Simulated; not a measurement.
## What KCaF3 (Pm-3m) distorts into

Aim: this structure of KCaF3 (Pm-3m) is to be tested for unstable modes, and one is followed downhill.

Calculated with an electronic-structure code; DFT PBEsol, scalar-relativistic, plane waves, PAW; PAW set soft_1.

### 1. The starting structure

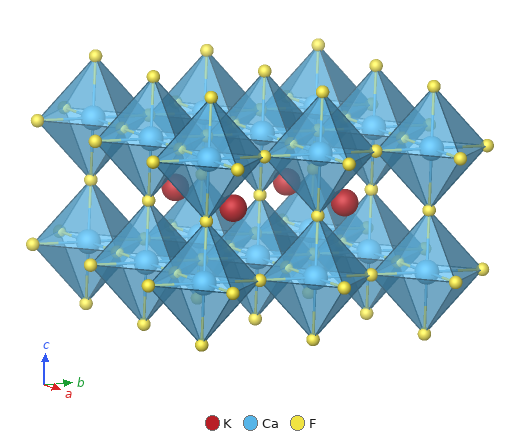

The cell as given, slightly off an axis (potassium red, calcium blue, fluorine yellow). 2×2×1 cells are drawn. Some periodic images of atoms are drawn too.

### 2. Phonons on a q mesh

The cell comes from relaxations at this level that are not shown. Stability and thermal properties need the whole zone. Linear response on a 4×4×4 q mesh gives force constants as far as a supercell of that size would, and the tensors from the zone-centre run are typed in so that the long-range dipole term is interpolated apart.

Contents of input.yaml:

```yaml
crystal:
  lattice:
    - [4.4069609864, 0.0, 0.0]
    - [0.0, 4.4069609864, 0.0]
    - [0.0, 0.0, 4.4069609864]
  atoms:
    - { symbol: K, position: [0.5, 0.5, 0.5] }
    - { symbol: Ca, position: [0.0, 0.0, 0.0] }
    - { symbol: F, position: [0.0, 0.5, 0.0] }
    - { symbol: F, position: [0.0, 0.0, 0.5] }
    - { symbol: F, position: [0.5, 0.0, 0.0] }
kpoints:
  mp_grid: { grid: [8, 8, 8] }
hamiltonian:
  xc: pbesol
  pseudopotentials: { kind: paw, paw: { folder: soft_1 }, xc_functional: pbe }
scf:
  occupations: { method: fixed }
output:
  eigenvalues: true
phonons:
  method: dfpt
  qmesh: [4, 4, 4]
  temperatures: { t_max: 1000, t_step: 50 }
  qpath:
    path:
      - [[0.0, 0.0, 0.0], [0.0, 0.5, 0.0], [0.5, 0.5, 0.0], [0.0, 0.0, 0.0], [0.5, 0.5, 0.5], [0.0, 0.5, 0.0]]
      - [[0.5, 0.5, 0.5], [0.5, 0.5, 0.0]]
    npoints: 10
  non_analytic_term:
    high_frequency_dielectric_tensor: [[2.0829, 0.0, 0.0], [0.0, 2.0829, 0.0], [0.0, 0.0, 2.0829]]
    born_effective_charges:
      - { species: K, tensor: [[1.1857, 0.0, 0.0], [0.0, 1.1857, 0.0], [0.0, 0.0, 1.1857]] }
      - { species: Ca, tensor: [[2.3294, 0.0, 0.0], [0.0, 2.3294, 0.0], [0.0, 0.0, 2.3294]] }
      - { species: F, tensor: [[-0.9114, 0.0, 0.0], [0.0, -1.6924, 0.0], [0.0, 0.0, -0.9114]] }
      - { species: F, tensor: [[-0.9114, 0.0, 0.0], [0.0, -0.9114, 0.0], [0.0, 0.0, -1.6924]] }
      - { species: F, tensor: [[-1.6924, 0.0, 0.0], [0.0, -0.9114, 0.0], [0.0, 0.0, -0.9114]] }
    source: "zone-centre run at this cell"
```

Launch:

```
$ dft run input.yaml --threads 4 --pin off --max-ram 10240MiB --backend cpu --events-out ev --progress --plain --runs-dir out
```

Numbers of over 12 decimals in the logs are rounded to 6 here.

The log of the run:

```text
Engine: dft, aarch64-unknown-linux-gnu
Pseudopotentials: kind: paw
Pseudopotential: K, paw, valence charge 9, recommended cutoff 420 eV (normal), soft_1/K.paw
Pseudopotential: Ca, paw, valence charge 10, recommended cutoff 420 eV (normal), soft_1/Ca.paw
Pseudopotential: F, paw, valence charge 7, recommended cutoff 420 eV (normal), soft_1/F.paw
Functional definition: PBEsol
  exchange = pbesol_x
  correlation = pbesol_c
Crystal: 5 atoms, lattice volume = 85.589 Å³
Basis set: ecut = 420 eV, 1743 PW (Γ), exchange–correlation on 60×60×60 points (8 copies of the dense FFT grid, shifted against one another)
Bands: 25, of which v1, the nominal top of the filled ones, is band 20 counted from 1 (19 counted from 0)
Symmetry: 48 space group operations
k-points: 35 of 512
Non-local potential: K, projectors of the file, l = 0: 3, l = 1: 2, l = 2: 2
Non-local potential: Ca, projectors of the file, l = 0: 3, l = 1: 2, l = 2: 2
Non-local potential: F, projectors of the file, l = 0: 2, l = 1: 2, l = 2: 1
PAW form: soft (Blöchl's): semilocal exchange-correlation on the pseudo side does not see the compensation charge
PAW frozen core: K, regenerated for the run's functional, and the local potential with it (the file was generated under x = pbe(κ = 0.804, μ = 0.219515), c = pbe(β = 0.066725))
PAW frozen core: Ca, regenerated for the run's functional, and the local potential with it (the file was generated under x = pbe(κ = 0.804, μ = 0.219515), c = pbe(β = 0.066725))
PAW frozen core: F, regenerated for the run's functional, and the local potential with it (the file was generated under x = pbe(κ = 0.804, μ = 0.219515), c = pbe(β = 0.066725))
PAW one-centre angular grid: K, 110 points (default); XC on 64 Gauss nodes
PAW one-centre angular grid: Ca, 110 points (default); XC on 64 Gauss nodes
PAW one-centre angular grid: F, 110 points (default); XC on 64 Gauss nodes
Initial density: superposition of atomic densities (chi_scale 0.1, normalization cell, long waves kept (reshape's long-wave potential 0.01 eV rms))
Initial wavefunctions: pseudopotential atomic-orbital guess
Functional: x = pbesol(κ = 0.804, μ = 0.123457), c = pbesol(β = 0.046)
SCF iter   1: F=—  HF=-5726.667329 eV  |F-HF|=—  |Δ(HF+E_count)|=         —  Δρ=1.82e-1  dr2=2.59e1  ethr=3.10e-3  ⟨swp⟩=6.4  Hψ=4205  notcnv=0  defer=68
preconditioner: auto → Resta (q_TF=auto, 2.403 Å⁻¹)  ε∞=3.5  [insulator: Δε(μ)=3.283 eV  Ē_g=15.368 eV  n_scr=18 (ndim 8)  ℏωp=24.1 eV  f_vac=0.000  ε∞_Penn≈3.5]
SCF iter   2: F=—  HF=-5720.755091 eV  |F-HF|=—  |Δ(HF+E_count)|=    5.91e0  Δρ=8.07e-2  dr2=3.31e0  ethr=3.10e-3  ⟨swp⟩=5.1  Hψ=2720  notcnv=0  defer=73
SCF iter   3: F=—  HF=-5719.978610 eV  |F-HF|=—  |Δ(HF+E_count)|=   7.76e-1  Δρ=2.10e-2  dr2=4.96e-1  ethr=3.10e-3  ⟨swp⟩=2.0  Hψ=1895  notcnv=0  defer=46
SCF iter   4: F=—  HF=-5719.878213 eV  |F-HF|=—  |Δ(HF+E_count)|=   1.00e-1  Δρ=6.59e-3  dr2=4.30e-2  ethr=1.24e-3  ⟨swp⟩=3.1  Hψ=1766  notcnv=0  defer=81
SCF iter   5: F=—  HF=-5719.881655 eV  |F-HF|=—  |Δ(HF+E_count)|=   3.44e-3  Δρ=1.28e-3  dr2=1.23e-3  ethr=1.08e-4  ⟨swp⟩=3.9  Hψ=1783  notcnv=0  defer=99
SCF iter   6: F=—  HF=-5719.882778 eV  |F-HF|=—  |Δ(HF+E_count)|=   1.12e-3  Δρ=3.81e-4  dr2=1.55e-4  ethr=3.08e-6  ⟨swp⟩=3.0  Hψ=1570  notcnv=0  defer=100
SCF iter   7: F=—  HF=-5719.882923 eV  |F-HF|=—  |Δ(HF+E_count)|=   1.45e-4  Δρ=6.39e-5  dr2=7.02e-6  ethr=3.87e-7  ⟨swp⟩=2.3  Hψ=1495  notcnv=0  defer=96
SCF iter   8: F=—  HF=-5719.882931 eV  |F-HF|=—  |Δ(HF+E_count)|=   8.39e-6  Δρ=2.40e-5  dr2=5.54e-7  ethr=1.75e-8  ⟨swp⟩=2.1  Hψ=1306  notcnv=0  defer=84
SCF iter   9: F=—  HF=-5719.882933 eV  |F-HF|=—  |Δ(HF+E_count)|=   1.50e-6  Δρ=3.44e-6  dr2=1.37e-8  ethr=1.39e-9  ⟨swp⟩=2.3  Hψ=1423  notcnv=0  defer=75
SCF iter  10: F=—  HF=-5719.882933 eV  |F-HF|=—  |Δ(HF+E_count)|=   3.78e-9  Δρ=5.71e-7  dr2=2.01e-10  ethr=3.42e-11  ⟨swp⟩=2.1  Hψ=1404  notcnv=0  defer=75
SCF iter  11: F=-5719.882933 eV  HF=-5719.882933 eV  |F-HF|=1.64e-11  |Δ(HF+E_count)|=  1.65e-10  Δρ=8.22e-8  dr2=5.50e-12  ethr=1.00e-12  ⟨swp⟩=11.7  Hψ=6868  notcnv=0
SCF 1 converged in 11 iterations: F = -5719.882933 eV  dr2 = 5.50e-12
  greatest PAW one-centre occupation: 0.996 electrons in one spin orbital (limit 2), on the Ca atom at site 1 (counted from 0), in its partial waves of l = 0
NSCF: frozen V_eff on 35 k-points
NSCF: frozen V_eff on 125 k-points
DFPT response loops at q = (0, 0, 0) (fractional): preconditioner auto → none (the input reference at scf.mixing.eps_inf says where Resta's filter doesn't serve); β = 0.50; Broyden in place of MSR1
NSCF: frozen V_eff on 400 k-points
DFPT response loops at q = (0, 0, 0.25) (fractional): mixed as the last ones told, above
NSCF: frozen V_eff on 250 k-points
DFPT response loops at q = (0, 0, -0.5) (fractional): preconditioner auto → Resta (q_TF=auto, 2.403 Å⁻¹)  ε∞=3.1 (no band partly filled); β = 1.00, the filter's whole step (`scf.mixing.beta` (0.50) is not read by the response loops at its default; to damp them type it under 1.00, their step now; it binds the ground state too); Broyden in place of MSR1
NSCF: frozen V_eff on 640 k-points
DFPT response loops at q = (0, 0.25, 0.25) (fractional): preconditioner auto → none (the input reference at scf.mixing.eps_inf says where Resta's filter doesn't serve); β = 0.50; Broyden in place of MSR1
NSCF: frozen V_eff on 400 k-points
DFPT response loops at q = (0, 0.25, -0.5) (fractional): preconditioner auto → Resta (q_TF=auto, 2.403 Å⁻¹)  ε∞=3.1 (no band partly filled); β = 1.00, the filter's whole step (`scf.mixing.beta` (0.50) is not read by the response loops at its default; to damp them type it under 1.00, their step now; it binds the ground state too); Broyden in place of MSR1
NSCF: frozen V_eff on 250 k-points
DFPT response loops at q = (0, -0.5, -0.5) (fractional): preconditioner auto → none (the input reference at scf.mixing.eps_inf says where Resta's filter doesn't serve); β = 0.50; Broyden in place of MSR1
NSCF: frozen V_eff on 1024 k-points
DFPT response loops at q = (0.25, 0.25, 0.25) (fractional): mixed as the last ones told, above
NSCF: frozen V_eff on 640 k-points
DFPT response loops at q = (0.25, 0.25, -0.5) (fractional): mixed as the last ones told, above
NSCF: frozen V_eff on 400 k-points
DFPT response loops at q = (0.25, -0.5, -0.5) (fractional): mixed as the last ones told, above
NSCF: frozen V_eff on 250 k-points
DFPT response loops at q = (-0.5, -0.5, -0.5) (fractional): mixed as the last ones told, above
SCF converged after 11 iterations
Free energy (F): -5719.882933 eV
Harris-Foulkes:  -5719.882933 eV  (|F-HF|=1.64e-11)
Internal energy: -5719.882933 eV  (E = F + TS)
E sigma→0 (E₀):  -5719.882933 eV
Fermi energy:    1.423916 eV
--- Per-component energies (eV) ---
  E_band       = -350.270959
  E_kinetic    = 1103.340892
  E_local      = -3196.046423  (includes V_loc(G=0)·N_el)
  E_nonlocal   = 367.025000
  E_hartree    = 1156.988376
  E_xc         = -490.258991
  E_vxc        = -618.862908  (∫ρ·V_xc dr)
  E_paw        = -2199.687867  (= ΣΔE_a)
  E_vpaw       = -319.706325  (= ΣTr[D̂ρ^β])
  E_aug_tail   = 0.002063  (compensation charges beyond the density's cutoff)
  E_ewald      = -2461.599992
  E_core_change = 0.354008  (= ΣΔE_core)
  E_smearing   = -0.000000  (= −TS)
  E_closure    = -0.000000  (closes the sum)
  Σ components = -5719.882933   (vs F -5719.882933, Δ=0.00e0)
--- Band table (eV; the first three rows and the last of 35) ---
  k-point 0: bands = [... 16 lower, 1.0102, 1.2757, 1.2757, 1.2757, 7.6805, 10.4088, 10.4088, 10.4088, ... 1 higher]
  k-point 1: bands = [... 16 lower, 0.9899, 1.1175, 1.2618, 1.2618, 7.8914, 10.4578, 10.5179, 10.5179, ... 1 higher]
  k-point 2: bands = [... 16 lower, 0.9094, 0.9406, 1.2337, 1.2337, 8.4583, 10.5878, 10.8021, 10.8021, ... 1 higher]
  k-point 34: bands = [... 16 lower, 0.0638, 1.4239, 1.4239, 1.4239, 11.2484, 11.2484, 11.2484, 11.7269, ... 1 higher]
--- Phonons (Γ-DFPT): 4 representative perturbations + reference (Σ response iterations 12) ---
  ASR residual: 8.750e-4 → 0.000e0 eV/Å²; symmetrization residual: 3.369e-6 eV/Å²
  ASR residual per site (eV/Å²): 9.91e-6 2.48e-4 8.75e-4 8.75e-4 8.75e-4
  Γ frequencies (cm⁻¹): -49.39 -49.39 -49.39 0.00 0.00 0.00 55.48 55.48 55.48 181.35 181.35 181.35 421.48 421.48 421.48
--- Phonons (arbitrary-q DFPT): 10 irreducible q on the 4×4×4 mesh ---
  q = [0.0000, 0.0000, 0.0000] (star 1, of the zone-centre solve; hermiticity 7.23e-7, symmetrization 4.96e-13): -49.39 -49.39 -49.39 0.00 0.00 0.00 55.48 55.48 55.48 181.35 181.35 181.35 421.48 421.48 421.48
  q = [0.0000, 0.0000, 0.2500] (star 6, 9 solved perturbations in 1560 linear systems a pass and spin channel, the states on 200 of 512 k-point pairs; hermiticity 5.03e-7, symmetrization 1.13e-13): -42.83 -42.83 29.55 29.55 67.63 78.45 78.45 89.96 135.57 171.41 171.41 269.54 421.24 421.24 490.22
  q = [0.0000, 0.0000, -0.5000] (star 3, 9 solved perturbations in 975 linear systems a pass and spin channel, the states on 125 of 512 k-point pairs; hermiticity 5.65e-7, symmetrization 2.90e-13): -32.84 -32.84 27.24 27.24 77.66 109.94 109.94 110.57 147.69 154.48 154.48 348.49 421.00 421.00 448.67
  q = [0.0000, 0.2500, 0.2500] (star 12, 9 solved perturbations in 2460 linear systems a pass and spin channel, the states on 320 of 512 k-point pairs; hermiticity 4.41e-7, symmetrization 7.20e-14): -58.47 -32.18 -31.57 49.12 62.81 79.91 98.14 114.86 153.04 162.11 243.63 265.75 409.06 421.00 493.92
  q = [0.0000, 0.2500, -0.5000] (star 12, 15 solved perturbations on 200 of 512 k-point pairs; hermiticity 5.66e-7, symmetrization 1.54e-14): -69.07 -33.60 -6.95 15.13 65.40 104.86 111.34 124.16 146.11 179.92 240.63 334.27 398.52 420.76 473.33
  q = [0.0000, -0.5000, -0.5000] (star 3, 9 solved perturbations in 975 linear systems a pass and spin channel, the states on 125 of 512 k-point pairs; hermiticity 4.18e-7, symmetrization 4.63e-14): -95.79 -52.31 -52.31 35.20 98.23 98.23 128.50 128.50 130.35 203.02 319.45 319.45 383.57 420.52 470.01
  q = [0.2500, 0.2500, 0.2500] (star 8, 4 solved perturbations in 1376 linear systems a pass and spin channel, the states on 512 of 512 k-point pairs; hermiticity 3.26e-7, symmetrization 2.45e-13): -55.38 -52.41 -52.41 24.92 24.92 61.10 144.35 144.35 157.74 235.34 235.34 261.92 408.80 408.80 499.07
  q = [0.2500, 0.2500, -0.5000] (star 12, 9 solved perturbations in 2460 linear systems a pass and spin channel, the states on 320 of 512 k-point pairs; hermiticity 3.50e-7, symmetrization 1.81e-13): -72.51 -63.92 -40.88 -29.86 17.76 50.19 148.43 169.95 181.91 223.74 240.26 323.35 394.54 408.54 487.48
  q = [0.2500, -0.5000, -0.5000] (star 6, 9 solved perturbations in 1560 linear systems a pass and spin channel, the states on 200 of 512 k-point pairs; hermiticity 3.40e-7, symmetrization 5.96e-14): -96.42 -68.70 -68.70 -7.20 -7.20 15.87 174.28 174.28 199.63 221.51 311.60 311.60 383.43 402.37 485.47
  q = [-0.5000, -0.5000, -0.5000] (star 1, 4 solved perturbations in 350 linear systems a pass and spin channel, the states on 125 of 512 k-point pairs; hermiticity 5.34e-7, symmetrization 3.28e-13): -97.05 -97.05 -97.05 -30.19 -30.19 -30.19 196.69 196.69 196.69 302.76 302.76 302.76 383.29 383.29 486.25
  sum rule: each row above includes the acoustic sum rule's correction from the zone centre's row sums; it moved no ω² by more than (3.54 cm⁻¹)²
  mesh force constants: q→R imaginary residual 8.38e-19; ASR residual 8.750e-4 → 0.000e0 eV/Å²; symmetrization residual 8.882e-15 eV/Å²
  interpolated dispersion: 63 rows × 15 modes
  density of states and harmonic sums: on the 16×16×16 q-mesh, interpolated from the force constants of a 4×4×4 supercell (with the dipole–dipole term of supplied tensors)
  largest difference from the sums on the solved wave vectors: F 1.50e-2 eV, S 2.55e-5 and C_V 1.04e-5 eV/K
  zero-point energy: 0.161539 eV/cell   skipped modes (ω ≤ 0): 532, of them read as no rigid motion or as one in doubt: 529 (3.206e0 modes/cell left out, lowest -97.05 cm⁻¹)   left out of the sums: 2.14e-1 of the cell's modes: C_V's classical limit lies that fraction below 3 k_B per atom; for a crystal, a wire or a layer, F and S can be off by more, and a phonons.interpolated_qmesh denser along its periods is the remedy for the sampling
```

Wall time 12 min (4 threads of Arm Neoverse V1, shared host); peak memory 2.5 GiB; 47 min of CPU time.

Numbers from this step:

```
gap on the k-mesh                                       : 6.257 eV
volume per atom                                         : 17.12 Å³
sum-rule residual before enforcement                    : 8.75e-4 eV/Å²
lowest frequency on the path                            : -97.05 cm⁻¹
point group                                             : m-3m
highest frequency on the path or at a solved wavevector : 511.1 cm⁻¹
highest optical mode at the zone centre (no LO-TO term) : 421.5 cm⁻¹
lowest optical zone-centre mode                         : -49.39 cm⁻¹
lowest mode on the q mesh (acoustic modes at Γ apart)   : -97.05 cm⁻¹
```

Frequencies (cm⁻¹) solved at each irreducible wavevector; negative means imaginary. Frequencies by wavevector, by row:

| q in reciprocal lattice units | star | mode 1 | mode 2 | mode 3 | mode 4 | mode 13 | mode 14 | mode 15 |
| --- | --- | --- | --- | --- | --- | --- | --- | --- |
| 0 0 0 | 1 | -49.4 | -49.4 | -49.4 | 0 | 421.5 | 421.5 | 421.5 |
| 0 0 0.25 | 6 | -42.8 | -42.8 | 29.6 | 29.6 | 421.2 | 421.2 | 490.2 |
| 0 0 -0.5 | 3 | -32.8 | -32.8 | 27.2 | 27.2 | 421 | 421 | 448.7 |
| 0 0.25 0.25 | 12 | -58.5 | -32.2 | -31.6 | 49.1 | 409.1 | 421 | 493.9 |
| 0 0.25 -0.5 | 12 | -69.1 | -33.6 | -7 | 15.1 | 398.5 | 420.8 | 473.3 |
| 0 -0.5 -0.5 | 3 | -95.8 | -52.3 | -52.3 | 35.2 | 383.6 | 420.5 | 470 |
| 0.25 0.25 0.25 | 8 | -55.4 | -52.4 | -52.4 | 24.9 | 408.8 | 408.8 | 499.1 |
| 0.25 0.25 -0.5 | 12 | -72.5 | -63.9 | -40.9 | -29.9 | 394.5 | 408.5 | 487.5 |
| 0.25 -0.5 -0.5 | 6 | -96.4 | -68.7 | -68.7 | -7.2 | 383.4 | 402.4 | 485.5 |
| -0.5 -0.5 -0.5 | 1 | -97 | -97 | -97 | -30.2 | 383.3 | 383.3 | 486.2 |

Interpolated from a 4×4×4 q mesh, with the LO-TO term (at Γ the limit along the path; where Γ stands inside the path, tables give the limit on arrival). The phonon branches at the labelled points (cm⁻¹):

| point | branch 1 | branch 2 | branch 3 | branch 4 | branch 12 | branch 13 | branch 14 | branch 15 |
| --- | --- | --- | --- | --- | --- | --- | --- | --- |
| Γ | -49 | -49 | 0 | 0 | 219 | 422 | 422 | 511 |
| X | -33 | -33 | 27 | 27 | 348 | 421 | 421 | 449 |
| M | -96 | -52 | -52 | 35 | 319 | 384 | 420 | 470 |
| Γ | -49 | -49 | 0 | 0 | 219 | 422 | 422 | 511 |
| R | -97 | -97 | -97 | -30 | 303 | 383 | 383 | 486 |
| X | -33 | -33 | 27 | 27 | 348 | 421 | 421 | 449 |
| jump to R | -97 | -97 | -97 | -30 | 303 | 383 | 383 | 486 |
| M | -96 | -52 | -52 | 35 | 319 | 384 | 420 | 470 |

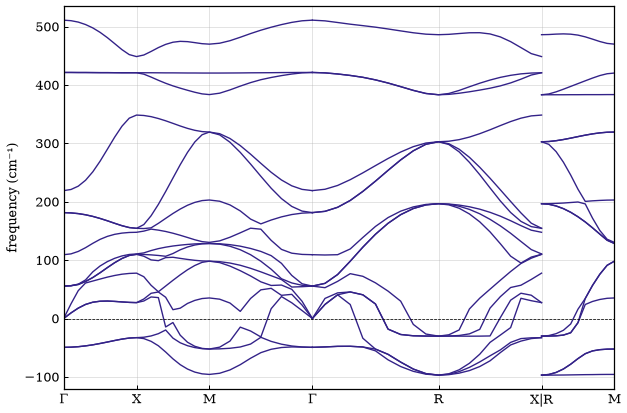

Phonon branches along the path.

Symmetry leaves 10 wavevectors to solve. The lowest mode among them, the acoustic zeros apart, lies at q = (-0.5, -0.5, -0.5) and is imaginary, 97.0i cm⁻¹, so the energy falls along it.

### 3. The mode frozen in, largest atomic shift 0 Å

The mode followed lies at q = (-0.5, -0.5, -0.5) with frequency 97.0i cm⁻¹ and is 3-fold degenerate, the softest among the wavevectors solved. At small amplitude the distorted cell has space group no. 140 by a symmetry search on the positions. The undistorted cell that holds it gives the zero of energy on the same k mesh.

System of this step: KCaF3. It takes space group Pm-3m (No. 221, cubic). Conventional cell: a = 4.407 Å, b = 4.407 Å, c = 4.407 Å, α = 90.00°, β = 90.00°, γ = 90.00°. K has 12 F at 3.12 Å nearest. Nearest to Ca lie 6 F at 2.20 Å. Nearest to F lie 2 Ca at 2.20 Å and 4 K at 3.12 Å. Farther neighbours and most contacts between anions are not listed.

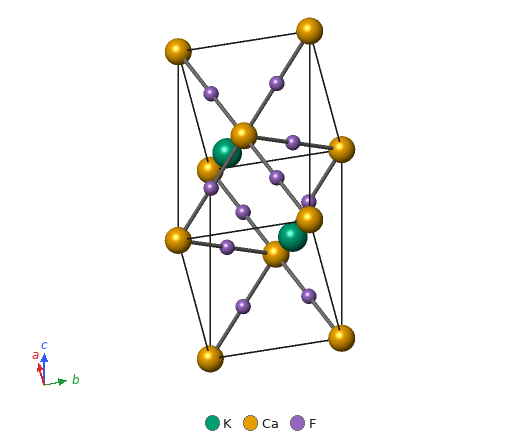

The cell of this step (potassium teal, calcium orange, fluorine purple). Some periodic images of atoms are drawn too.

Contents of input.yaml:

```yaml
crystal:
  lattice:
    - [4.4069609864, 4.4069609864, 0.0]
    - [4.4069609864, 0.0, 4.4069609864]
    - [4.4069609864, 0.0, -4.4069609864]
  atoms:
    - { symbol: K, position: [0.5, 0.25, 0.75] }
    - { symbol: K, position: [0.5, 0.75, 0.25] }
    - { symbol: Ca, position: [0.0, 0.0, 0.0] }
    - { symbol: Ca, position: [0.0, 0.5, 0.5] }
    - { symbol: F, position: [0.5, 0.75, 0.75] }
    - { symbol: F, position: [0.5, 0.25, 0.25] }
    - { symbol: F, position: [0.0, 0.25, 0.75] }
    - { symbol: F, position: [0.0, 0.75, 0.25] }
    - { symbol: F, position: [0.0, 0.25, 0.25] }
    - { symbol: F, position: [0.0, 0.75, 0.75] }
kpoints:
  mp_grid: { grid: [6, 6, 6] }
hamiltonian:
  xc: pbesol
  pseudopotentials: { kind: paw, paw: { folder: soft_1 }, xc_functional: pbe }
scf:
  occupations: { method: gaussian, width: 0.02 }
output:
  forces: true
  stress: true
  eigenvalues: true
```

The log of the run:

```text
[...]
Crystal: 10 atoms, lattice volume = 171.178 Å³
Basis set: ecut = 420 eV, 3383 PW (Γ), exchange–correlation on 90×90×90 points (8 copies of the dense FFT grid, shifted against one another)
Bands: 50, of which v1, the nominal top of the filled ones, is band 40 counted from 1 (39 counted from 0)
Symmetry: 96 space group operations
[...]
k-points: 16 of 216
[...]
k-point 0: bands = [... 36 lower, 1.2757, 1.4240, 1.4240, 1.4240, 7.6806, 10.4087, 10.4087, 10.4087, ... 5 higher]
  k-point 1: bands = [... 36 lower, 1.2164, 1.3742, 1.3742, 1.3951, 7.9603, 10.5020, 10.5020, 10.5755, ... 5 higher]
  k-point 2: bands = [... 36 lower, 1.1185, 1.2539, 1.2539, 1.3172, 8.6980, 10.6380, 10.7455, 10.7455, ... 5 higher]
  k-point 15: bands = [... 36 lower, 1.0534, 1.1205, 1.1548, 1.3396, 10.0476, 10.5743, 10.6342, 10.8845, ... 5 higher]
[key lines of the parts left out:]
SCF converged after 9 iterations
Free energy (F): -11439.765690 eV
Fermi energy:    4.552329 eV
P = ⅓ Tr σ = -0.0022 GPa (-0.022 kbar)
```

Wall time 3 s (4 threads); peak memory 0.55 GiB; 11 s of CPU time.

Numbers from this step:

* pressure: -0.002238 GPa
* energy from the undistorted cell: 0 meV/atom

At this level the gap is 6.26 eV on the k-mesh of the self-consistent run, which can miss the band edges.

[end of part 1 of 3]

[Logs are printed without paths, hosts, clocks, repeated set-up lines and the standing remarks that a program may print on its own settings, such as how far it seeks lower states.]

[Hosts, paths, dates, database ids (printed as entryN), source tags and the programs' standing remarks are cut or masked in the printed files.]
